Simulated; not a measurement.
**BH3 (triplet): trial inputs and their diagnosis at distance B1–H4 = 1.567 Å**

3 inputs are run for BH3 (triplet) as typed; the log has to tell whether the result can be used and what must change.

Program: an electronic-structure code, Gaussian basis. Level of theory: the settings change from run to run. These are calculated values, not measurements.

18 further runs of the same task are left out: 14 that didn't finish, 4 set aside as unsound or not needed.

## (1) The system

The geometry derives from a PBE0/def2-TZVP stationary point (not a proven minimum). One bond is set to the value named and the two fragments are kept rigid.

4 atoms, charge 0, spin multiplicity 3.

Atoms are counted from 1 here; the program's logs count them from 0.

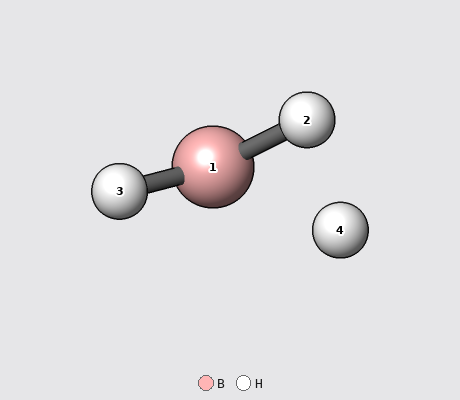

The structure; boron pink, hydrogen white; atoms are numbered from 1 in the order of the file.

## (2) Attempt 1

Contents of in.yaml:

```yaml
crystal:
  periodic: [false, false, false]
  atoms:
    - {symbol: B, position_ang: [-0.121822, 0.008781, 0.106640]}
    - {symbol: H, position_ang: [0.304488, 0.547859, -0.974299]}
    - {symbol: H, position_ang: [0.602557, 0.008725, 1.046210]}
    - {symbol: H, position_ang: [0.399595, -0.650770, -1.215709]}
basis:
  gaussian: {orbitals: cc-pVDZ}
magnetization: {spin_polarized: false, initial_magnetization: 2}
correlation: {method: caspt2, electrons: all}
```

Run with:

```bash
$ dft run in.yaml --threads 1 --pin off --events-out ev --progress --plain --max-ram 2393MiB
```

Log:

```text
Error: YAML parse error: error: line 11 column 23: unknown variant `caspt2`, expected one of mp2, rpa, ccsd, ccsd_t, bccd, bccd_t, ccsdt, ccsdt_q, ccsdt_q_b, ccsdtq, fci, sc_nevpt2, fic_nevpt4_sd, fic_mrcisd_q, fic_mrcisd_q_relaxed
  --> <input>:11:23
   |
 9 |   gaussian: {orbitals: cc-pVDZ}
10 | magnetization: {spin_polarized: false, initial_magnetization: 2}
11 | correlation: {method: caspt2, electrons: all}
   |                       ^ unknown variant `caspt2`, expected one of mp2, rpa, ccsd, ccsd_t, bccd, bccd_t, ccsdt, ccsdt_q, ccsdt_q_b, ccsdtq, fci, sc_nevpt2, fic_nevpt4_sd, fic_mrcisd_q, fic_mrcisd_q_relaxed
```

Run time: 0.03 s. Hardware: 1 thread of Arm Neoverse V2, shared host.

Diagnosis: The run was refused. The method's name isn't one that the program knows. Fix: name one from the list in the message.

## (3) Attempt 2

Contents of in.yaml:

```yaml
crystal:
  periodic: [false, false, false]
  atoms:
    - {symbol: B, position_ang: [-0.121822, 0.008781, 0.106640]}
    - {symbol: H, position_ang: [0.304488, 0.547859, -0.974299]}
    - {symbol: H, position_ang: [0.602557, 0.008725, 1.046210]}
    - {symbol: H, position_ang: [0.399595, -0.650770, -1.215709]}
basis:
  gaussian: {orbitals: def2-mTZVP}
magnetization: {spin_polarized: false, initial_magnetization: 2}
correlation: {method: fic_mrcisd_q, electrons: outside_noble_gas, active_space: {window: {electrons: 4, orbitals: 4}, states: [{multiplicity: 3, irrep: Sigma, weights: [1]}]}}
accuracy: high
```

Launched as before.

Log:

```text
Functional definition: HF
  name "HF"
  cite "Fock, Z. Phys. 61, 126 (1930) doi:10.1007/BF01340294"
  parent pbe
  exchange = exact_x
  correlation = 0
560 factors; integrals over basis functions are off by at most 3.5e-9 eV
mean field evaluation 1: about -713.0660 eV, gradient 1.0e1 eV
mean field evaluation 2: about -713.0701 eV, gradient 1.0e1 eV
mean field evaluation 4: about -714.0488 eV, gradient 5.2e-1 eV
mean field evaluation 8: about -714.0525 eV, gradient 3.2e-3 eV
mean field -714.05247755 eV, -26.2409445478 hartree, gradient 6.2e-8 eV, S^2 2.000000; 0 other end points of the search recorded, 0 dependent functions left out
reference -714.05247755 eV, -26.2409445478 hartree; 5, 3 occupied and 23, 25 virtual orbitals, 560 factors
Error: the irrep Sigma is not accepted for these orbitals, which take A, or 1 to 1
```

Wall time 0.15 s (1 thread of Arm Neoverse V2, shared host).

**Diagnosis.** The run stopped with an error. The symmetry label isn't in the molecule's group. To mend it, name an irrep that the log lists.

## (4) Attempt 3

Contents of in.yaml:

```yaml
crystal:
  periodic: [false, false, false]
  atoms:
    - {symbol: B, position_ang: [-0.121822, 0.008781, 0.106640]}
    - {symbol: H, position_ang: [0.304488, 0.547859, -0.974299]}
    - {symbol: H, position_ang: [0.602557, 0.008725, 1.046210]}
    - {symbol: H, position_ang: [0.399595, -0.650770, -1.215709]}
basis:
  gaussian: {orbitals: aug-cc-pVDZ}
magnetization: {spin_polarized: false, initial_magnetization: 2}
correlation: {method: sc_nevpt2, electrons: outside_noble_gas, active_space: {window: {electrons: 4, orbitals: 4}, places: [1, 2]}}
```

Launched as before.

Log:

```text
Error: invalid value for `correlation.active_space`: name one of window, places and ras
```

Wall time 0.03 s (1 thread of Arm Neoverse V2, shared host).

**Diagnosis.** The run was refused. The active space is defined twice. Cure: keep one definition.

## (5) How the runs ended

```csv
attempt,level,ended,cause,time
1,'caspt2'/cc-pVDZ,refused,the method's name isn't one that the program knows,0.03 s
2,"MRCISD+Q(4,4)/def2-mTZVP",stopped by an error,the symmetry label isn't in the molecule's group,0.15 s
3,"NEVPT2(4,4)/aug-cc-pVDZ",refused,the active space is defined twice,0.03 s
```

2 refused, 1 stopped by an error.
